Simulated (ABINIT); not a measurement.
## Quasiparticle gap of Ba2SrWO6 (R-3) in ABINIT

Wanted: ground state, empty states, screening and self-energy for Ba2SrWO6 (R-3).

Calculated with ABINIT 10.8.3; PBEsol and many-body steps on it, plane waves.

## Step 1: Set-up

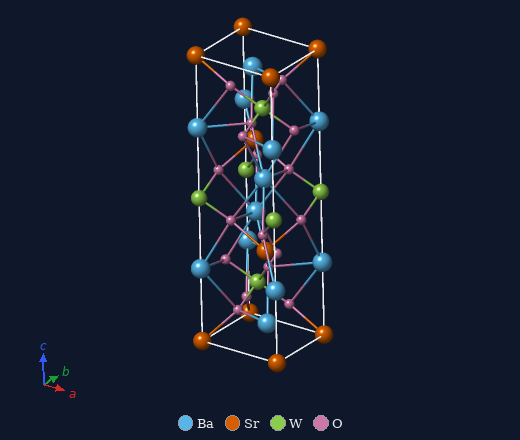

Start, viewed slightly off an axis; barium blue, strontium orange, tungsten green, oxygen pink. This picture shows the conventional cell, with its axes. Bonds to atoms that aren't drawn are left out. Some periodic images of atoms are drawn too.

Coordinates:

```cif
data_structure
_symmetry_space_group_name_H-M 'P 1'
_symmetry_Int_Tables_number 1
_cell_length_a 6.1295
_cell_length_b 6.1295
_cell_length_c 6.1295
_cell_angle_alpha 60.955
_cell_angle_beta 60.955
_cell_angle_gamma 60.955
_cell_volume 166.34
loop_
_atom_site_label
_atom_site_type_symbol
_atom_site_fract_x
_atom_site_fract_y
_atom_site_fract_z
_atom_site_occupancy
Ba1 Ba 0.74683 0.74683 0.74683 1
Ba2 Ba 0.25317 0.25317 0.25317 1
Sr3 Sr 0.00000 0.00000 0.00000 1
W4 W 0.50000 0.50000 0.50000 1
O5 O 0.78226 0.28590 0.66072 1
O6 O 0.71410 0.33928 0.21774 1
O7 O 0.28590 0.66072 0.78226 1
O8 O 0.66072 0.78226 0.28590 1
O9 O 0.33928 0.21774 0.71410 1
O10 O 0.21774 0.71410 0.33928 1
```

The cell and positions are those that the Materials Project relaxed with its own functionals (PBE, PBE+U or r2SCAN), kept fixed. Spin-orbit coupling is left out unless a step names it.

## Step 2: Ground state

This step: ABINIT 10.8.3; DFT, PBEsol, plane waves, norm-conserving pseudopotentials.

The ground-state density comes first.

run.abi reads:

```
acell 3*1.0 Angstrom
rprim 
  3.108866162398 1.794904715713 4.968253647208
  -3.108866162398 1.794904715713 4.968253647208
  0.000000000000 -3.589809431492 4.968253647184
ntypat 4
znucl 56 38 74 8
natom 10
typat 1 1 2 3 4 4 4 4 4 4
xred 
  0.746828000000 0.746828000000 0.746828000000
  0.253172000000 0.253172000000 0.253172000000
  0.000000000000 0.000000000000 0.000000000000
  0.500000000000 0.500000000000 0.500000000000
  0.782256000000 0.285898000000 0.660721000000
  0.714102000000 0.339279000000 0.217744000000
  0.285898000000 0.660721000000 0.782256000000
  0.660721000000 0.782256000000 0.285898000000
  0.339279000000 0.217744000000 0.714102000000
  0.217744000000 0.714102000000 0.339279000000
pp_dirpath "pseudos"
pseudos "Ba.upf, Sr.upf, W.upf, O.upf"
ecut 36
ngkpt 4 4 4
nshiftk 1
shiftk 0 0 0
kptopt 1
chksymbreak 0
nband 49
occopt 1
tolvrs 1e-10
nstep 60
prtwf 0
optforces 0
optstress 0
indata_prefix "in"
outdata_prefix "out"
tmpdata_prefix "tmp"
```

Run with:

```sh
$ OMP_NUM_THREADS=1 mpirun -n 8 abinit run.abi > log
```

Numbers of over 12 decimals in the logs are rounded to 6 here.

The program printed:

```text
.Version 10.8.3 of ABINIT. v10.8.2 released Aug 2026.

 Symmetries : space group R-3 (#148); Bravais hR (rhombohedral)
================================================================================
 Values of the parameters that define the memory need of the present run
     intxc =       0    ionmov =       0      iscf =       7    lmnmax =       8
     lnmax =       8     mgfft =      64  mpssoang =       4    mqgrid =    3001
     natom =      10  nloc_mem =       1    nspden =       1   nspinor =       1
    nsppol =       1      nsym =       6    n1xccc =    2501    ntypat =       4
    occopt =       1   xclevel =       2
-    mband =          49        mffmem =           1         mkmem =           2
       mpw =       11602          nfft =      262144          nkpt =          14
================================================================================
  Rough estimation (10% accuracy) of disk space for files :
================================================================================

--------------------------------------------------------------------------------
------------- Echo of variables that govern the present computation ------------
--------------------------------------------------------------------------------
 -outvars: echo values of preprocessed input variables --------
            acell      1.8897261259E+00  1.8897261259E+00  1.8897261259E+00 Bohr

      chksymbreak           0
             ecut      3.60000000E+01 Hartree
-          fftalg         312

              ixc     -116133
              kpt      0.00000000E+00  0.00000000E+00  0.00000000E+00
                       2.50000000E-01  0.00000000E+00  0.00000000E+00
                       5.00000000E-01  0.00000000E+00  0.00000000E+00
                       2.50000000E-01  2.50000000E-01  0.00000000E+00
                       5.00000000E-01  2.50000000E-01  0.00000000E+00
                      -2.50000000E-01  2.50000000E-01  0.00000000E+00
                       2.50000000E-01  5.00000000E-01  0.00000000E+00
                       5.00000000E-01  5.00000000E-01  0.00000000E+00
                       2.50000000E-01  2.50000000E-01  2.50000000E-01
                       5.00000000E-01  2.50000000E-01  2.50000000E-01
                      -2.50000000E-01  2.50000000E-01  2.50000000E-01
[...]
kptrlatt        4    0    0      0    4    0      0    0    4
          kptrlen      4.63320004E+01
P           mkmem           2
            natom          10
            nband          49
            ngfft          64      64      64
             nkpt          14
            nstep          60
             nsym           6
           ntypat           4
              occ      2.000000  2.000000  2.000000  2.000000  2.000000  2.000000
                       2.000000  2.000000  2.000000  2.000000  2.000000  2.000000
                       2.000000  2.000000  2.000000  2.000000  2.000000  2.000000
                       2.000000  2.000000  2.000000  2.000000  2.000000  2.000000
                       2.000000  2.000000  2.000000  2.000000  2.000000  2.000000
                       2.000000  2.000000  2.000000  2.000000  2.000000  2.000000
                       2.000000  2.000000  2.000000  2.000000  0.000000  0.000000
                       0.000000  0.000000  0.000000  0.000000  0.000000  0.000000
                       0.000000
        optforces           0
        optstress           0
            prtwf           0
            rprim      3.1088661624E+00  1.7949047157E+00  4.9682536472E+00
[...]
spgroup         148

           tolvrs      1.00000000E-10

             xred      7.4682800000E-01  7.4682800000E-01  7.4682800000E-01
[...]
znucl       56.00000   38.00000   74.00000    8.00000

================================================================================

 chkinp: Checking input parameters for consistency.

================================================================================
== DATASET  1 ==================================================================
-   mpi_nproc: 8, omp_nthreads: 1 (-1 if OMP is not activated)

--- !DatasetInfo
iteration_state: {dtset: 1, }
dimensions: {natom: 10, nkpt: 14, mband: 49, nsppol: 1, nspinor: 1, nspden: 1, mpw: 11602, }
cutoff_energies: {ecut:  36.0, pawecutdg:  -1.0, }
electrons: {nelect:   8.00000000E+01, charge:   0.00000000E+00, occopt:   1.00000000E+00, tsmear:   1.00000000E-02, }

 Real(R)+Recip(G) space primitive vectors, cartesian coordinates (Bohr,Bohr^-1):
 R(1)=  5.8749056  3.3918783  9.3886387  G(1)=  0.0851078  0.0491370  0.0355039
 R(2)= -5.8749056  3.3918783  9.3886387  G(2)= -0.0851078  0.0491370  0.0355039
 R(3)=  0.0000000 -6.7837567  9.3886387  G(3)=  0.0000000 -0.0982740  0.0355039
 Unit cell volume ucvol=  1.1225225E+03 bohr^3
 Angles (23,13,12)=  6.09550962E+01  6.09550962E+01  6.09550962E+01 degrees

 getcut: wavevector=  0.0000  0.0000  0.0000  ngfft=  64  64  64
         ecut(hartree)=     36.000   => boxcut(ratio)=   2.04613

--- Pseudopotential description ------------------------------------------------
- Ba Generated using ONCVPSP code by D. R. Hamann
- 56.00000  10.00000  180301                  znucl, zion, pspdat
12 -116133 2 -1 1936                          pspcod,pspxc,lmax,lloc,mmax
     nproj     2     2     2     0
[...]
nproj     2     2     1     0
  pspatm : epsatm=    6.22910120
         --- l  ekb(1:nproj) -->
[...]
2   -1.335834
 pspatm: atomic psp has been read  and splines computed

   9.12809224E+03                                ecore*ucvol(ha*bohr**3)
--------------------------------------------------------------------------------

_setup2: Arith. and geom. avg. npw (full set) are   11584.672   11584.661

================================================================================

--- !BeginCycle
iteration_state: {dtset: 1, }
solver: {iscf: 7, nstep: 60, nline: 4, wfoptalg: 0, }
tolerances: {tolvrs: 1.00E-10, }

     iter   Etot(hartree)      deltaE(h)  residm     vres2
 ETOT  1  -264.58094732953    -2.646E+02 1.385E-01 4.440E+03
 ETOT  2  -262.17836062241     2.403E+00 2.582E-02 1.583E+04
 ETOT  3  -265.57890070270    -3.401E+00 1.576E-02 5.912E+02
 ETOT  4  -265.63155306787    -5.265E-02 5.658E-03 1.743E+02
 ETOT  5  -265.65933205265    -2.778E-02 2.554E-03 3.285E+00
 ETOT  6  -265.65942106901    -8.902E-05 2.066E-03 1.913E+00
 ETOT  7  -265.65969641912    -2.754E-04 1.058E-03 1.145E-02
 ETOT  8  -265.65969745996    -1.041E-06 5.811E-04 1.445E-03
 ETOT  9  -265.65969764665    -1.867E-07 6.522E-04 3.646E-04
 ETOT 10  -265.65969769782    -5.117E-08 3.134E-04 3.459E-06
 ETOT 11  -265.65969769809    -2.690E-10 3.751E-04 5.757E-08
 ETOT 12  -265.65969769810    -6.764E-12 2.522E-04 1.503E-09
 ETOT 13  -265.65969769811    -8.470E-12 1.826E-04 7.955E-11

 At SCF step   13       vres2   =  7.95E-11 < tolvrs=  1.00E-10 =>converged.

--- !ResultsGS
iteration_state: {dtset: 1, }
comment   : Summary of ground state results
lattice_vectors:
- [  5.8749056,   3.3918783,   9.3886387, ]
- [ -5.8749056,   3.3918783,   9.3886387, ]
- [  0.0000000,  -6.7837567,   9.3886387, ]
lattice_lengths: [  11.58300,   11.58300,   11.58300, ]
lattice_angles: [ 60.955,  60.955,  60.955, ] # degrees, (23, 13, 12)
lattice_volume:   1.1225225E+03
convergence: {deltae: -8.470E-12, res2:  7.955E-11, residm:  1.826E-04, diffor:  0.000E+00, }
etotal    :  -2.65659698E+02
entropy   :   0.00000000E+00
fermie    :   1.94446995E-01
cartesian_stress_tensor: null
pressure_GPa: null
xred      :
- [  7.4683E-01,   7.4683E-01,   7.4683E-01, Ba]
- [  2.5317E-01,   2.5317E-01,   2.5317E-01, Ba]
- [  0.0000E+00,   0.0000E+00,   0.0000E+00, Sr]
- [  5.0000E-01,   5.0000E-01,   5.0000E-01,  W]
- [  7.8226E-01,   2.8590E-01,   6.6072E-01,  O]
- [  7.1410E-01,   3.3928E-01,   2.1774E-01,  O]
- [  2.8590E-01,   6.6072E-01,   7.8226E-01,  O]
- [  6.6072E-01,   7.8226E-01,   2.8590E-01,  O]
- [  3.3928E-01,   2.1774E-01,   7.1410E-01,  O]
- [  2.1774E-01,   7.1410E-01,   3.3928E-01,  O]
cartesian_forces: null
force_length_stats: {min: null, max: null, mean: null, }

 Integrated electronic density in atomic spheres:
 ------------------------------------------------
 Atom  Sphere_radius  Integrated_density
[...]
================================================================================

 ----iterations are completed or convergence reached----

 Mean square residual over all n,k,spin=   84.295E-08; max=  18.256E-05
 reduced coordinates (array xred) for   10 atoms
[...]
0.714102000000      0.339279000000      0.217744000000
       0.285898000000      0.660721000000      0.782256000000
       0.660721000000      0.782256000000      0.285898000000
       0.339279000000      0.217744000000      0.714102000000
       0.217744000000      0.714102000000      0.339279000000
 rms dE/dt=  0.0000E+00; max dE/dt=  0.0000E+00; dE/dt below (all hartree)
    1       0.000000000000      0.000000000000      0.000000000000
    2       0.000000000000      0.000000000000      0.000000000000
    3       0.000000000000      0.000000000000      0.000000000000
    4       0.000000000000      0.000000000000      0.000000000000
    5       0.000000000000      0.000000000000      0.000000000000
    6       0.000000000000      0.000000000000      0.000000000000
    7       0.000000000000      0.000000000000      0.000000000000
    8       0.000000000000      0.000000000000      0.000000000000
    9       0.000000000000      0.000000000000      0.000000000000
   10       0.000000000000      0.000000000000      0.000000000000

 cartesian coordinates (angstrom) at end:
[...]
6      1.165275     1.109059     6.315271
    7     -1.165275    -1.109059     8.589490
    8     -0.377836     1.563687     8.589490
    9      0.377836    -1.563687     6.315271
   10     -1.543111     0.454628     6.315271
 length scales=  1.889726125908  1.889726125908  1.889726125908 bohr
              =  1.000000000000  1.000000000000  1.000000000000 angstroms
 prteigrs : about to open file out_EIG
 Fermi (or HOMO) energy (hartree) =   0.19445   Average Vxc (hartree)=  -0.38761
 Eigenvalues (hartree) for nkpt=  14  k points:
 kpt#   1, nband= 49, wtk=  0.01563, kpt=  0.0000  0.0000  0.0000 (reduced coord)
  -2.53442   -1.21659   -1.21620   -1.21620   -0.97321   -0.74108   -0.73819   -0.40995
  -0.39290   -0.39290   -0.38959   -0.38959   -0.38640   -0.30442   -0.30105   -0.30105
  -0.20627   -0.20229   -0.20229   -0.19216   -0.19035   -0.19035    0.05429    0.05429
   0.05791    0.07979    0.07979    0.07995    0.13604    0.13762    0.13762    0.16403
   0.16668    0.16668    0.18114    0.18114    0.18451    0.18701    0.18701    0.18819
   0.31051    0.31217    0.31217    0.37545    0.38007    0.38007    0.40651    0.41811
   0.41813
 prteigrs : prtvol=0 or 1, do not print more k-points.

--- !EnergyTerms
iteration_state     : {dtset: 1, }
comment             : Components of total free energy in Hartree
kinetic             :  1.07880805505454E+02
hartree             :  6.05464936483372E+01
xc                  : -6.27616343074534E+01
Ewald energy        : -1.84783412678447E+02
psp_core            :  8.13176806236292E+00
local_psp           : -2.04143306862809E+02
non_local_psp       :  9.46958893444751E+00
total_energy        : -2.65659697698108E+02
total_energy_eV     : -7.22896864405377E+03
band_energy         : -2.15139393486003E+01

== END DATASET(S) ==============================================================
================================================================================

 -outvars: echo values of variables after computation  --------
           etotal     -2.6565969770E+02
            nband          49
             nkpt          14
          spgroup         148
 [... the other variables as echoed above ...]

 Calculation completed.
```

Wall time 1.9 min (8 MPI ranks of Arm Neoverse V2, shared host); peak memory 1.1 GiB; 14 min of CPU time.

This step gave:

```yaml
total_energy: -7228.9686 eV
gap: 2.840 eV
k_of_the_valence_top: 0.5, 0.5, 0
k_of_the_conduction_bottom: 0.5, 0.5, 0
least_direct_gap: 2.840 eV
```

The gap is direct, at (0.500, 0.500, 0.000).

## Step 3: Empty states on the mesh, 2×2×2 mesh, 212 bands

The sums over transitions need many empty states on a uniform mesh; this step solves for them.

Changes to run.abi since step 2:

```diff
@@ -23,3 +23,3 @@
 ecut 36
-ngkpt 4 4 4
+ngkpt 2 2 2
 nshiftk 1
@@ -28,9 +28,10 @@
 chksymbreak 0
-nband 49
-occopt 1
-tolvrs 1e-10
+iscf -2
+irdden 1
+istwfk *1
+nband 212
+nbdbuf 18
+tolwfr 1e-09
 nstep 60
-prtwf 0
-optforces 0
-optstress 0
+prtvol 0
 indata_prefix "in"
```

The program printed:

```text
.Version 10.8.3 of ABINIT. v10.8.2 released Aug 2026.

 Symmetries : space group R-3 (#148); Bravais hR (rhombohedral)
[... echo of the input left out ...]
== DATASET  1 ==================================================================
-   mpi_nproc: 8, omp_nthreads: 1 (-1 if OMP is not activated)
-    --> not optimal distribution: autoparal keyword recommended in input file <--

--- !DatasetInfo
iteration_state: {dtset: 1, }
dimensions: {natom: 10, nkpt: 4, mband: 212, nsppol: 1, nspinor: 1, nspden: 1, mpw: 11612, }
cutoff_energies: {ecut:  36.0, pawecutdg:  -1.0, }
electrons: {nelect:   8.00000000E+01, charge:   0.00000000E+00, occopt:   1.00000000E+00, tsmear:   1.00000000E-02, }

 Real(R)+Recip(G) space primitive vectors, cartesian coordinates (Bohr,Bohr^-1):
 R(1)=  5.8749056  3.3918783  9.3886387  G(1)=  0.0851078  0.0491370  0.0355039
 R(2)= -5.8749056  3.3918783  9.3886387  G(2)= -0.0851078  0.0491370  0.0355039
 R(3)=  0.0000000 -6.7837567  9.3886387  G(3)=  0.0000000 -0.0982740  0.0355039
 Unit cell volume ucvol=  1.1225225E+03 bohr^3
 Angles (23,13,12)=  6.09550962E+01  6.09550962E+01  6.09550962E+01 degrees

 getcut: wavevector=  0.0000  0.0000  0.0000  ngfft=  64  64  64
         ecut(hartree)=     36.000   => boxcut(ratio)=   2.04613

--- Pseudopotential description ------------------------------------------------
- Ba Generated using ONCVPSP code by D. R. Hamann
- 56.00000  10.00000  180301                  znucl, zion, pspdat
12 -116133 2 -1 1936                          pspcod,pspxc,lmax,lloc,mmax
     nproj     2     2     2     0
  pspatm : epsatm=   26.37418133
         --- l  ekb(1:nproj) -->
             0    6.652372    0.677024
             1    5.027722    0.408462
             2    2.543237    0.416854
 pspatm: atomic psp has been read  and splines computed

- Sr Generated using ONCVPSP code by D. R. Hamann
- 38.00000  10.00000  180301                  znucl, zion, pspdat
12 -116133 2 -1 1834                          pspcod,pspxc,lmax,lloc,mmax
     nproj     2     2     2     0
  pspatm : epsatm=   12.46451298
         --- l  ekb(1:nproj) -->
[...]
pspatm: atomic psp has been read  and splines computed

- W Generated using ONCVPSP code by D. R. Hamann
- 74.00000  14.00000  180301                  znucl, zion, pspdat
12 -116133 3 -1 1396                          pspcod,pspxc,lmax,lloc,mmax
     nproj     2     2     2     2
  pspatm : epsatm=   11.51367016
         --- l  ekb(1:nproj) -->
[...]
pspatm: atomic psp has been read  and splines computed

- O Generated using ONCVPSP code by D. R. Hamann
-  8.00000   6.00000  180301                  znucl, zion, pspdat
12 -116133 2 -1 936                           pspcod,pspxc,lmax,lloc,mmax
     nproj     2     2     1     0
  pspatm : epsatm=    6.22910120
         --- l  ekb(1:nproj) -->
[...]
2   -1.335834
[...]
1.19E-04  1.10E-04  2.06E-04  2.08E-04
 -2.5344E+00 -1.2166E+00 -1.2162E+00 -1.2162E+00 -9.7321E-01 -7.4108E-01
 -7.3819E-01 -4.0995E-01 -3.9290E-01 -3.9290E-01 -3.8959E-01 -3.8959E-01
 -3.8640E-01 -3.0442E-01 -3.0105E-01 -3.0105E-01 -2.0627E-01 -2.0229E-01
[...]
2.0369E+00  2.0369E+00  2.0636E+00  2.0636E+00  2.1035E+00  2.1059E+00
  2.1060E+00  2.1083E+00  2.1085E+00  2.1146E+00  2.1334E+00  2.1341E+00
  2.1367E+00  2.1396E+00
 prteigrs : prtvol=0 or 1, do not print more k-points.

--- !ResultsGS
iteration_state: {dtset: 1, }
comment   : Summary of ground state results
lattice_vectors:
- [  5.8749056,   3.3918783,   9.3886387, ]
- [ -5.8749056,   3.3918783,   9.3886387, ]
- [  0.0000000,  -6.7837567,   9.3886387, ]
lattice_lengths: [  11.58300,   11.58300,   11.58300, ]
lattice_angles: [ 60.955,  60.955,  60.955, ] # degrees, (23, 13, 12)
lattice_volume:   1.1225225E+03
convergence: {deltae:  0.000E+00, res2:  0.000E+00, residm:  9.959E-10, diffor:  0.000E+00, }
etotal    :  -2.65659698E+02
entropy   :   0.00000000E+00
fermie    :   1.94446995E-01
cartesian_stress_tensor: null
pressure_GPa: null
xred      :
- [  7.4683E-01,   7.4683E-01,   7.4683E-01, Ba]
- [  2.5317E-01,   2.5317E-01,   2.5317E-01, Ba]
- [  0.0000E+00,   0.0000E+00,   0.0000E+00, Sr]
- [  5.0000E-01,   5.0000E-01,   5.0000E-01,  W]
- [  7.8226E-01,   2.8590E-01,   6.6072E-01,  O]
- [  7.1410E-01,   3.3928E-01,   2.1774E-01,  O]
- [  2.8590E-01,   6.6072E-01,   7.8226E-01,  O]
- [  6.6072E-01,   7.8226E-01,   2.8590E-01,  O]
- [  3.3928E-01,   2.1774E-01,   7.1410E-01,  O]
- [  2.1774E-01,   7.1410E-01,   3.3928E-01,  O]
cartesian_forces: null
force_length_stats: {min: null, max: null, mean: null, }

 Integrated electronic density in atomic spheres:
 ------------------------------------------------
 Atom  Sphere_radius  Integrated_density
[...]
================================================================================

 ----iterations are completed or convergence reached----

 Mean square residual over all n,k,spin=   52.257E-11; max=  99.587E-11
 reduced coordinates (array xred) for   10 atoms
[...]
0.339279000000      0.217744000000      0.714102000000
       0.217744000000      0.714102000000      0.339279000000

 cartesian coordinates (angstrom) at end:
    1      0.000000    -4.929e-11    11.131293
    2     -0.000000    -1.671e-11     3.773468
[...]
10     -1.543111     0.454628     6.315271
 length scales=  1.889726125908  1.889726125908  1.889726125908 bohr
              =  1.000000000000  1.000000000000  1.000000000000 angstroms
 prteigrs : about to open file out_EIG
 Eigenvalues (hartree) for nkpt=   4  k points:
 kpt#   1, nband=212, wtk=  0.12500, kpt=  0.0000  0.0000  0.0000 (reduced coord)
[...]
1.99350    2.00054    2.00500    2.01169    2.01169    2.02672    2.03690    2.03690
   2.06359    2.06359    2.10345    2.10594    2.10599    2.10834    2.10845    2.11456
   2.13344    2.13410    2.13665    2.13955
 prteigrs : prtvol=0 or 1, do not print more k-points.

== END DATASET(S) ==============================================================
================================================================================

 -outvars: echo values of variables after computation  --------
            nband         212
             nkpt           4
          spgroup         148
 [... the other variables as echoed above ...]

 Calculation completed.
```

The job ended after 4.7 min (8 MPI ranks; peak memory 0.82 GiB).

This step gave:

```
gap                                                           : 2.840 eV
k of the valence top                                          : 0.5, 0.5, 0
k of the conduction bottom                                    : 0.5, 0.5, 0
least direct gap                                              : 2.840 eV
k points computed                                             : 4
lowest point of the top converged band, above the valence top : 48.23 eV
```

On this mesh the gap is 2.840 eV.

[end of part 1 of 2]

[Paths, hosts, dates, memory and timing lines, banners, echoed tables and standing remarks are left out of the program output.]

[Logs are printed without paths, hosts, clocks, repeated set-up lines and the standing remarks that a program may print on its own settings, such as how far it seeks lower states.]

[Runs of the session that timed out or met a known fault of the program may be left out.]

[Hosts, paths, dates, database ids (printed as entryN), source tags and the programs' standing remarks are cut or masked in the printed files.]

[G0W0 gaps are taken among the corrected bands and points alone; a level outside them can change the order at an edge.]

[Where the unnamed code stands beside ABINIT at settings called matched, ABINIT's density can come from a denser mesh and the files from another edition; pairs whose starting gaps differed by over 0.03 eV were left out, so agreement reads better than it is.]
